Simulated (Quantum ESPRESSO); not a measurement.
# Counting the atoms in a cell of LaRuAsO

LaRuAsO, tetragonal, space group P4/nmm (No. 129), with a = 4.125 Å and c = 8.815 Å. This is the relaxed structure, by PBEsol in Quantum ESPRESSO.

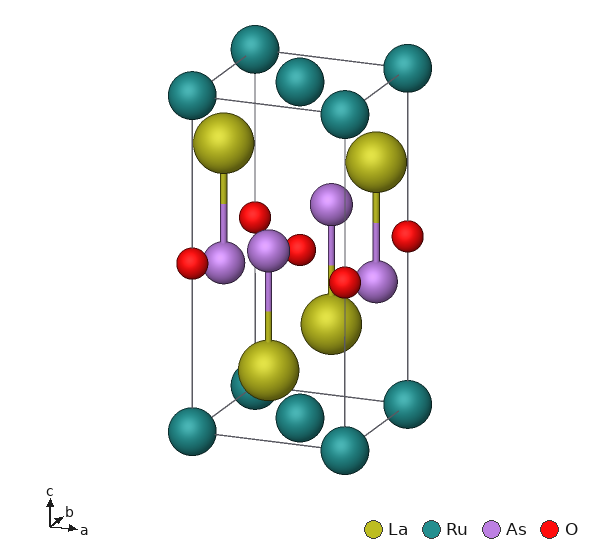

The picture shows more atoms than one cell owns: a corner is shared by eight cells, an edge by four and a face by two. That gives:

| element | place | drawn | share of each | atoms |
| --- | --- | --- | --- | --- |
| La | on a face | 4 | 1/2 | 2 |
| Ru | at a corner | 8 | 1/8 | 1 |
| Ru | on a face | 2 | 1/2 | 1 |
| As | on a face | 4 | 1/2 | 2 |
| O | on an edge | 4 | 1/4 | 1 |
| O | inside | 1 | 1 | 1 |

So the cell holds 2 La, 2 Ru, 2 As and 2 O, which is two formula units of LaRuAsO.

Its volume is 150.01 Å³ and the atoms in it weigh 661.79 u, so the density is 661.79 × 1.6605 / 150.01 = 7.33 g/cm³.

Measured cost: 30 min on 4 MPI ranks of Arm Neoverse V1, shared host (Quantum ESPRESSO's pw.x, cell relaxation, PBEsol, LaAsRuO, 8 atoms, k-mesh 8×8×4, cutoff 612.3 eV).

[This study's Quantum ESPRESSO runs used version 7.5.]
